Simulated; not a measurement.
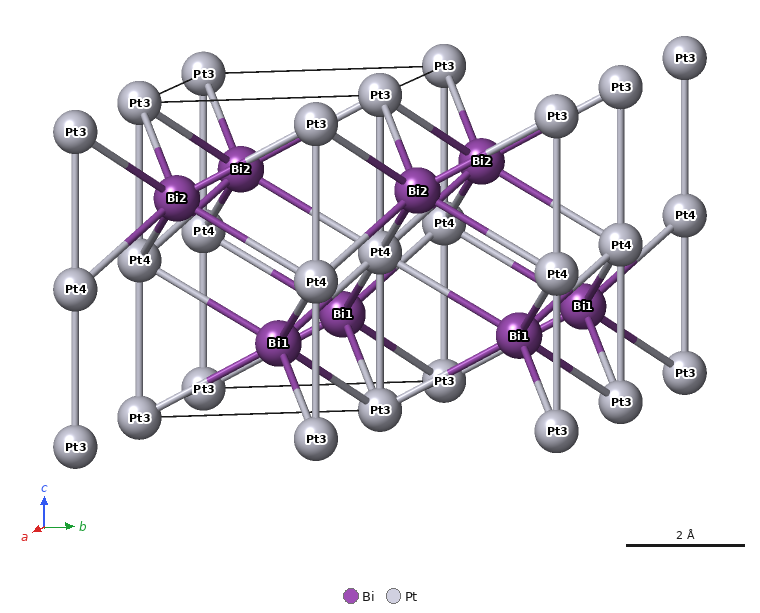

Fig. 1: The structure (ball-and-stick view of the cell of the calculation, repeated 2 × 2 × 1, seen slightly off an axis; atoms are numbered from 1 in the order of the input). An atom can appear more than once, as a periodic image.

## Run report: BiPt, single-point calculation

The run: single-point calculation of BiPt (P6₃/mmc, 4 atoms in the cell). Method and program: DFT PBE, spin-orbit coupling, plane waves, PAW.

The structure derives from an entry of the Crystallography Open Database. It belongs to a series of runs on one base structure; here: volume × 0.96, atoms carried along. Figures and captions count atoms from 1; the log counts them from 0 in places.

Input:
```yaml
crystal:
  lattice:
    - [4.2566817269, 0.0, 0.0]
    - [-2.1283408635, 3.6863945114, 0.0]
    - [0.0, 0.0, 5.4158011085]
  atoms:
    - { symbol: Bi, position: [0.3333333333, 0.6666666667, 0.25] }
    - { symbol: Bi, position: [0.6666666667, 0.3333333333, 0.75] }
    - { symbol: Pt, position: [0.0, 0.0, 0.0] }
    - { symbol: Pt, position: [0.0, 0.0, 0.5] }
basis:
  ecutwfc: 420
  ecutrho_ratio: 4
kpoints:
  mp_grid: { grid: [6, 6, 4] }
hamiltonian:
  xc: pbe
scf:
  occupations: { method: gaussian, width: 0.05 }
output:
  forces: true
  stress: true
  eigenvalues: true
  populations: true
  topological_invariants: true
magnetization:
  noncollinear: true
  spin_orbit: true
```

Hardware: 8 threads of AMD EPYC (Zen 5), 32 GiB of memory available, shared host.

Run as:
```bash
dft run input.yaml --threads 8 --pin off --max-ram 15360MiB --backend cpu --events-out ev --progress --plain --runs-dir out
```

What the program printed:
```
band count auto-derived: 100 (N_el = 66.0; filled up to band 66; 80 without output.topological_invariants, output.pair_interaction, output.eigenstates.de_dk, output.active_space.bands or, under a hybrid functional, output.transmission)
Engine: dft, x86_64-unknown-linux-gnu
Pseudopotentials: kind: paw_fr
Pseudopotential: Bi, paw_fr, valence charge 15, recommended cutoff 420 eV (normal), Bi.paw#standard-fr
Pseudopotential: Pt, paw_fr, valence charge 18, recommended cutoff 420 eV (normal), Pt.paw#standard-fr
Functional definition: PBE
  parameter kappa = 0.804
  parameter beta = 0.06672455060314922
  exchange = pbe_x(kappa = kappa, mu = beta*pi^2/3)
  correlation = pbe_c(beta = beta)
non-collinear run that drives no moment, with spin-orbit: no starting moment large enough to seed its density (crystal.atoms[].spin), no starting occupations that ask for one, no magnetisation constraint and no magnetic field, so the semilocal B_xc is pinned to zero
Crystal: 4 atoms, lattice volume = 84.984 Å³
Basis set: ecut = 420 eV, 1657 PW (Γ), exchange–correlation on 60×60×80 points (8 copies of the dense FFT grid, shifted against one another)
Bands: 100, of which v1, the nominal top of the filled ones, is band 66 counted from 1 (65 counted from 0)
Symmetry: 24 space group operations + 24 with time reversal
Magnetic group: BNS 194.264 (UNI 1494), of the structure as read, at distance tolerance 4.4e-5 Å
k-points: 21 of 144
Projection manifold: j_resolved (fully-relativistic pseudo-atomic orbitals)
Non-local potential: Bi, projectors of the file, l = 0: 2, l = 1: 4, l = 2: 4, l = 3: 4
Non-local potential: Pt, projectors of the file, l = 0: 3, l = 1: 4, l = 2: 4, l = 3: 2
PAW form: soft (Blöchl's): semilocal exchange-correlation on the pseudo side does not see the compensation charge
PAW one-centre angular grid: Bi, 590 points (default); XC on 96 Gauss nodes
PAW one-centre angular grid: Pt, 590 points (default); XC on 64 Gauss nodes
Initial density: superposition of atomic densities (chi_scale 0.1, normalization cell, long waves kept (reshape's long-wave potential 0.00 eV rms))
Initial wavefunctions: pseudopotential atomic-orbital guess
Functional: x = pbe(κ = 0.804, μ = 0.2195149727645171), c = pbe(β = 0.06672455060314922)
SCF iter   1: F=—  HF=-49993.298256 eV  |F-HF|=—  |Δ(HF+E_count)|=         —  Δρ=6.83e-2  dr2=4.84e0  dr2_m=0.00e0 (ungated)  ethr=3.10e-3  |M|=0.00e0 ∫|m|=0.00e0 μB  |m|>n=0.0e0 m-floor=0.0e0 τ_xc=0.0e0  β_m=0.30  ⟨swp⟩=6.0  Hψ=4657  notcnv=0  defer=314
preconditioner: auto → Kerker (q_TF=auto, 2.616 Å⁻¹)  [metal: Δε(μ)=0.022 eV  Ē_g=20.488 eV  σ=0.050 eV  W_gap=0.24  n_scr=22 (ndim 8)  ℏωp=28.5 eV  f_vac=0.000  D(μ)=5.86/eV (n_scr^D=60)]
spin=Noncollinear: Kerker preconditioning applied to the charge; magnetization (m_x, m_y, m_z) channels mix plain (no charge-response kernel on spin).
SCF iter   2: F=—  HF=-49992.518678 eV  |F-HF|=—  |Δ(HF+E_count)|=   7.80e-1  Δρ=3.72e-2  dr2=1.25e0  dr2_m=0.00e0 (ungated)  ethr=3.10e-3  |M|=0.00e0 ∫|m|=0.00e0 μB  |m|>n=0.0e0 m-floor=0.0e0 τ_xc=0.0e0  β_m=0.45  ⟨swp⟩=2.0  Hψ=1283  notcnv=0  defer=582
SCF iter   3: F=—  HF=-49992.279270 eV  |F-HF|=—  |Δ(HF+E_count)|=   2.39e-1  Δρ=9.51e-3  dr2=4.92e-2  dr2_m=0.00e0 (ungated)  ethr=1.90e-3  |M|=0.00e0 ∫|m|=0.00e0 μB  |m|>n=0.0e0 m-floor=0.0e0 τ_xc=0.0e0  β_m=0.73  ⟨swp⟩=2.0  Hψ=1075  notcnv=0  defer=584
SCF iter   4: F=—  HF=-49992.293018 eV  |F-HF|=—  |Δ(HF+E_count)|=   1.37e-2  Δρ=2.08e-3  dr2=6.35e-3  dr2_m=0.00e0 (ungated)  ethr=7.45e-5  |M|=0.00e0 ∫|m|=0.00e0 μB  |m|>n=0.0e0 m-floor=0.0e0 τ_xc=0.0e0  β_m=0.82  ⟨swp⟩=2.0  Hψ=1256  notcnv=0  defer=586
SCF iter   5: F=—  HF=-49992.293101 eV  |F-HF|=—  |Δ(HF+E_count)|=   8.27e-5  Δρ=1.08e-3  dr2=1.74e-3  dr2_m=0.00e0 (ungated)  ethr=9.63e-6  |M|=0.00e0 ∫|m|=0.00e0 μB  |m|>n=0.0e0 m-floor=0.0e0 τ_xc=0.0e0  β_m=0.91  ⟨swp⟩=1.2  Hψ=763  notcnv=0  defer=586
SCF iter   6: F=—  HF=-49992.293479 eV  |F-HF|=—  |Δ(HF+E_count)|=   3.78e-4  Δρ=2.48e-4  dr2=7.04e-5  dr2_m=0.00e0 (ungated)  ethr=2.63e-6  |M|=0.00e0 ∫|m|=0.00e0 μB  |m|>n=0.0e0 m-floor=0.0e0 τ_xc=0.0e0  β_m=0.96  ⟨swp⟩=2.0  Hψ=1067  notcnv=0  defer=586
SCF iter   7: F=—  HF=-49992.293243 eV  |F-HF|=—  |Δ(HF+E_count)|=   2.36e-4  Δρ=8.99e-5  dr2=1.04e-5  dr2_m=0.00e0 (ungated)  ethr=1.07e-7  |M|=0.00e0 ∫|m|=0.00e0 μB  |m|>n=0.0e0 m-floor=0.0e0 τ_xc=0.0e0  β_m=0.98  ⟨swp⟩=2.0  Hψ=1056  notcnv=0  defer=586
SCF iter   8: F=—  HF=-49992.293249 eV  |F-HF|=—  |Δ(HF+E_count)|=   6.74e-6  Δρ=1.44e-5  dr2=2.50e-7  dr2_m=0.00e0 (ungated)  ethr=1.58e-8  |M|=0.00e0 ∫|m|=0.00e0 μB  |m|>n=0.0e0 m-floor=0.0e0 τ_xc=0.0e0  β_m=0.99  ⟨swp⟩=2.0  Hψ=1273  notcnv=0  defer=586
SCF iter   9: F=-49992.293249 eV  HF=-49992.293249 eV  |F-HF|=1.29e-8  |Δ(HF+E_count)|=  2.98e-10  Δρ=4.42e-6  dr2=2.47e-8  dr2_m=0.00e0 (ungated)  ethr=1.52e-10  |M|=0.00e0 ∫|m|=0.00e0 μB  |m|>n=0.0e0 m-floor=0.0e0 τ_xc=0.0e0  ⟨swp⟩=11.3  Hψ=5782  notcnv=0
Converged-ψ floor refinement (derivative, response, wavefunction or occupation consumer): ⟨swp⟩=7.1  Hψ=8580  notcnv=0
SCF 1 converged in 9 iterations: F = -49992.293249 eV  dr2 = 2.47e-8
  greatest PAW one-centre occupation: 1.000 electrons in one spin orbital (limit 2), on the Pt atom at site 3 (counted from 0), in its partial waves of l = 0
NSCF: frozen V_eff on 24 k-points
SCF converged after 9 iterations
Magnetization: |M| = 0.0000 μB,  M = (+0.0000, +0.0000, +0.0000) μB
Absolute magnetization: 0.0000 μB (∫|m|)
  site 0: m = (+0.0000, +0.0000, +0.0000) μB, |m| = 0.0000 μB  (R = 1.16 Å)
  site 1: m = (+0.0000, +0.0000, +0.0000) μB, |m| = 0.0000 μB  (R = 1.16 Å)
  site 2: m = (+0.0000, +0.0000, +0.0000) μB, |m| = 0.0000 μB  (R = 1.12 Å)
  site 3: m = (+0.0000, +0.0000, +0.0000) μB, |m| = 0.0000 μB  (R = 1.12 Å)
Free energy (F): -49992.293249 eV
Harris-Foulkes:  -49992.293249 eV  (|F-HF|=1.29e-8)
Internal energy: -49992.289537 eV  (E = F + TS)
E sigma→0 (E₀):  -49992.291393 eV
Entropy (-TS):   -0.003712 eV (-0.928 meV/atom)
Fermi energy:    17.201067 eV
--- Per-component energies (eV) ---
  E_band       = -498.676405
  E_kinetic    = 1896.173544
  E_local      = -6634.170948  (includes V_loc(G=0)·N_el)
  E_nonlocal   = 1501.310522
  E_hartree    = 2393.233318
  E_xc         = -831.237753
  E_vxc        = -900.966256  (∫ρ·V_xc dr)
  E_paw        = -40376.606163  (= ΣΔE_a)
  E_vpaw       = -1147.496477  (= ΣTr[D̂ρ^β])
  E_aug_tail   = -0.000426  (compensation charges beyond the density's cutoff)
  E_ewald      = -7940.991631
  E_smearing   = -0.003712  (= −TS)
  E_closure    = -0.000000  (closes the sum)
  Σ components = -49992.293249   (vs F -49992.293249, Δ=0.00e0)
--- Forces (eV/Å), atoms counted from 1 ---
  atom   1  Bi    -0.00000000     0.00000000     0.00000000
  atom   2  Bi     0.00000000    -0.00000000     0.00000000
  atom   3  Pt     0.00000000    -0.00000000     0.00000000
  atom   4  Pt    -0.00000000     0.00000000     0.00000000
  max |Σ_I F_I| component: 1.16e-18 eV/Å
--- Stress (GPa, compression-positive) ---
       14.079187       0.000000       0.000000
        0.000000      14.079187       0.000000
        0.000000       0.000000      15.635365
  P = ⅓ Tr σ = 14.5979 GPa (145.979 kbar)
--- Band table (eV; the first three rows and the last of 21) ---
  k-point 0: bands = ["-81.1029", "-81.1029", "-81.0866", "-81.0866", "-46.4944", "-46.4944", "-46.4476", "-46.4476", "-31.7092", "-31.7092", "-31.5444", "-31.5444", "-31.5009", "-31.5009", "-31.4401", "-31.4401", "-7.3616", "-7.3616", "-7.3576", "-7.3576", "-7.3309", "-7.3309", "-7.3108", "-7.3108", "-4.4298", "-4.4298", "-4.3940", "-4.3940", "-4.3788", "-4.3788", "-4.3742", "-4.3742", "-4.3469", "-4.3469", "-4.3154", "-4.3154", "3.6173", "3.6173", "7.0943", "7.0943", "10.4747", "10.4747", "11.3295", "11.3295", "11.3498", "11.3498", "11.5289", "11.5289", "12.7519", "12.7519", "13.0353", "13.0353", "13.7571", "13.7571", "14.5228", "14.5228", "15.1613", "15.1613", "15.7206", "15.7206", "16.0456", "16.0456", "18.3950", "18.3950", "18.4416", "18.4416", "19.5000", "19.5000", "19.6528", "19.6528", "20.4423", "20.4423", "20.5875", "20.5875", "21.2456", "21.2456", "22.7430", "22.7430", "23.3789", "23.3789", "23.8300", "23.8300", "25.5714", "25.5714", "25.6984", "25.6984", "25.7498", "25.7498", "27.1475", "27.1475", "28.0591", "28.0591", "28.3166", "28.3166", "28.5246", "28.5246", "30.0158", "30.0158", "30.4201", "30.4201"]
  k-point 1: bands = ["-81.1005", "-81.1005", "-81.0890", "-81.0890", "-46.4875", "-46.4875", "-46.4544", "-46.4544", "-31.6707", "-31.6707", "-31.5380", "-31.5380", "-31.5073", "-31.5073", "-31.4804", "-31.4804", "-7.3572", "-7.3572", "-7.3506", "-7.3506", "-7.3355", "-7.3355", "-7.3175", "-7.3175", "-4.4134", "-4.4134", "-4.3977", "-4.3977", "-4.3928", "-4.3928", "-4.3581", "-4.3581", "-4.3446", "-4.3446", "-4.3325", "-4.3325", "3.9367", "3.9367", "6.1745", "6.1745", "11.3754", "11.3754", "11.7728", "11.7728", "11.8355", "11.8355", "11.8366", "11.8366", "12.8099", "12.8099", "13.2946", "13.2946", "13.6066", "13.6066", "13.6198", "13.6198", "14.6487", "14.6487", "15.0019", "15.0019", "16.7782", "16.7782", "16.8139", "16.8139", "18.2955", "18.2955", "19.2402", "19.2402", "20.1123", "20.1123", "20.9716", "20.9716", "21.0905", "21.0905", "21.5801", "21.5801", "22.9090", "22.9090", "23.4255", "23.4255", "23.4815", "23.4815", "24.1786", "24.1786", "24.9816", "24.9816", "25.4660", "25.4660", "27.5725", "27.5725", "28.9558", "28.9558", "29.0537", "29.0537", "29.6355", "29.6355", "30.9948", "30.9948", "31.1988", "31.1988"]
  k-point 2: bands = ["-81.0948", "-81.0948", "-81.0948", "-81.0948", "-46.4709", "-46.4709", "-46.4709", "-46.4709", "-31.5765", "-31.5765", "-31.5765", "-31.5765", "-31.5227", "-31.5227", "-31.5227", "-31.5227", "-7.3464", "-7.3464", "-7.3464", "-7.3464", "-7.3339", "-7.3339", "-7.3339", "-7.3339", "-4.4000", "-4.4000", "-4.4000", "-4.4000", "-4.3732", "-4.3732", "-4.3732", "-4.3732", "-4.3462", "-4.3462", "-4.3462", "-4.3462", "4.8492", "4.8492", "4.8492", "4.8492", "12.3303", "12.3303", "12.3303", "12.3303", "12.3809", "12.3809", "12.3809", "12.3809", "12.7185", "12.7185", "12.7185", "12.7185", "14.0036", "14.0036", "14.0036", "14.0036", "14.0193", "14.0193", "14.0193", "14.0193", "15.6918", "15.6918", "15.6918", "15.6918", "19.1305", "19.1305", "19.1305", "19.1305", "20.4476", "20.4476", "20.4476", "20.4476", "22.5214", "22.5214", "22.5214", "22.5214", "22.9894", "22.9894", "22.9894", "22.9894", "23.3285", "23.3285", "23.3285", "23.3285", "23.9597", "23.9597", "23.9597", "23.9597", "30.0390", "30.0390", "30.0390", "30.0390", "30.5955", "30.5955", "30.5955", "30.5955", "30.8727", "30.8727", "30.8727", "30.8727"]
  k-point 20: bands = ["-81.0948", "-81.0948", "-81.0948", "-81.0948", "-46.4711", "-46.4711", "-46.4710", "-46.4710", "-31.5770", "-31.5770", "-31.5768", "-31.5768", "-31.5249", "-31.5249", "-31.5240", "-31.5240", "-7.3463", "-7.3463", "-7.3427", "-7.3427", "-7.3299", "-7.3299", "-7.3259", "-7.3259", "-4.3959", "-4.3959", "-4.3782", "-4.3782", "-4.3709", "-4.3709", "-4.3679", "-4.3679", "-4.3478", "-4.3478", "-4.3320", "-4.3320", "5.9031", "5.9031", "5.9739", "5.9739", "11.3139", "11.3139", "11.3370", "11.3370", "11.6020", "11.6020", "11.9354", "11.9354", "12.6075", "12.6075", "12.9151", "12.9151", "13.3017", "13.3017", "13.5104", "13.5104", "13.8871", "13.8871", "14.3194", "14.3194", "15.2072", "15.2072", "15.3623", "15.3623", "15.6032", "15.6032", "15.8231", "15.8231", "21.5837", "21.5837", "21.6525", "21.6525", "23.2413", "23.2413", "23.3109", "23.3109", "23.7673", "23.7673", "23.8794", "23.8794", "26.0466", "26.0466", "26.1620", "26.1620", "26.7841", "26.7841", "27.0285", "27.0285", "28.1482", "28.1482", "28.2289", "28.2289", "32.7372", "32.7372", "33.0771", "33.0771", "33.2135", "33.2135", "33.3258", "33.3258"]
--- Löwdin populations: 4 sites ---
  site symbol       q [e]
     0     Bi     14.9635
     1     Bi     14.9635
     2     Pt     17.8627
     3     Pt     17.8627
  spilling = 0.005268 (of n_electrons = 66.000000)
--- Topological invariants of the lowest 66 bands, as many as the electrons (of this functional, at the state reached) ---
  no Z2 indices: the filled and the empty bands touch
  bands 66 and 67 are not found separated in these cells of the mesh, within one of each symmetry-equivalent set of those that the search began with, neighbours on one line: 14
    smallest gap kept 0 eV, known to 7.1e-4 eV, at k = (0.3333, 0.6667, 0.5000) in reciprocal vectors, cells: 14
  smallest direct gap kept (no minimum is searched for): 0 eV, known to 7.1e-4 eV, at k = (0.0000, 0.3333, -0.5000) in reciprocal vectors
  plane       ν
  k1 = 0      –   in a cell that reaches it, or an image of one, bands 66 and 67 touch: smallest gap kept 0 eV, known to 7.1e-4 eV, at k = (0.0000, 0.3333, 0.5000) in reciprocal vectors
  k1 = 1/2    –   in a cell that reaches it, or an image of one, bands 66 and 67 touch: smallest gap kept 0 eV, known to 7.1e-4 eV, at k = (0.0000, 0.6667, 0.5000) in reciprocal vectors
  k2 = 0      –   in a cell that reaches it, or an image of one, bands 66 and 67 touch: smallest gap kept 0 eV, known to 7.1e-4 eV, at k = (0.0000, 0.3333, 0.5000) in reciprocal vectors
  k2 = 1/2    –   in a cell that reaches it, or an image of one, bands 66 and 67 touch: smallest gap kept 0 eV, known to 7.1e-4 eV, at k = (0.0000, 0.6667, 0.5000) in reciprocal vectors
  k3 = 0      1
  k3 = 1/2    –   in a cell that reaches it, or an image of one, bands 66 and 67 touch: smallest gap kept 0 eV, known to 7.1e-4 eV, at k = (0.0000, 0.3333, 0.5000) in reciprocal vectors
```

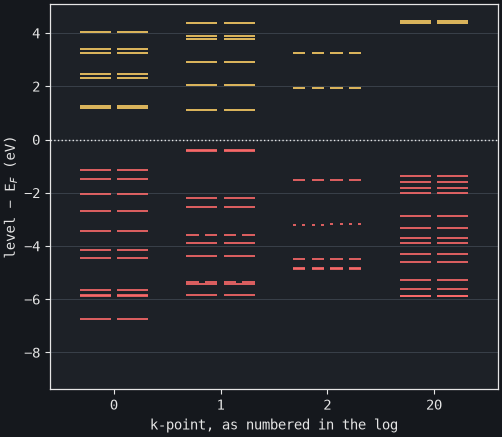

Fig. 2: Kohn–Sham levels near the Fermi level (dotted) at the few k-points that the log prints; levels within 0.02 eV of each other stand side by side. The system is metallic on the full mesh.

Results in brief:

- outcome: converged
- space group (tolerance 0.01 Å): P6₃/mmc (194)
- electrons treated: 66
- free energy: −49992.2932 eV
- Fermi energy: 17.201 eV
- gap on the k-point mesh: none (metallic)
- net moment of the cell: 0.00 μB
- integrated absolute moment: 0.00 μB
- pressure: 14.60 GPa
- largest force (length of the vector): under 0.001 eV/Å
- wall time: 3.6 min (CPU time 24 min)
- peak memory: 2.1 GiB

The cell is under a pressure of 14.6 GPa at this level, so it is not at its equilibrium volume.
